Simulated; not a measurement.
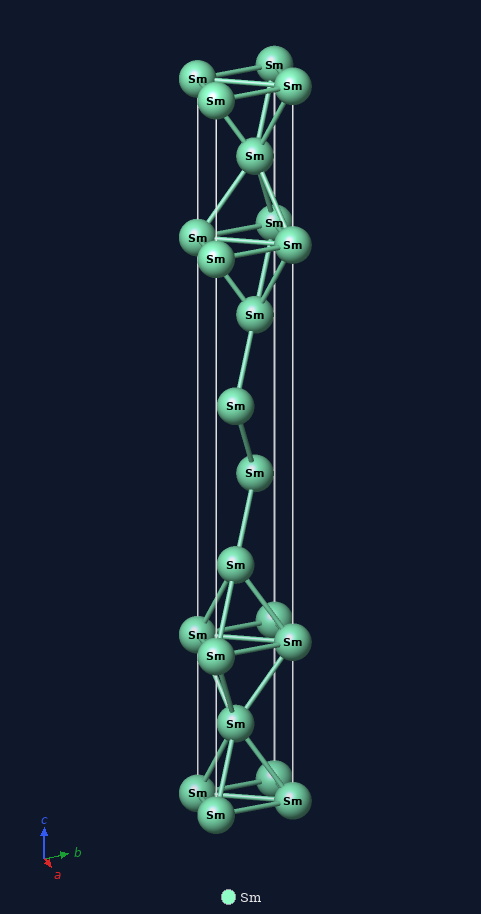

Ball-and-stick representation of a periodic structure, projected slightly off an axis. One conventional unit cell is framed, with atoms on its boundary repeated.

The cell measures a = 3.935 Å, b = 3.935 Å, c = 28.512 Å, α = 90.00°, β = 90.00°, γ = 120.00°.

How many atoms belong to the cell?

Answer. 9 (samarium), counting shared atoms by their share.

What is the Hermann-Mauguin symbol of the space group?

Answer. R-3m (No. 166), with Sm on 3a and Sm on 6c.

Give the prototype.

Answer. Α-samarium (9R) type.

How do the bonded atoms link up through the crystal?

Answer. The bonds build a three-dimensional framework.

Starting structure: a structure as deposited in the Crystallography Open Database. Earlier steps of the study may have refined or changed the cell and positions. An electronic-structure calculation with the program was run on it.
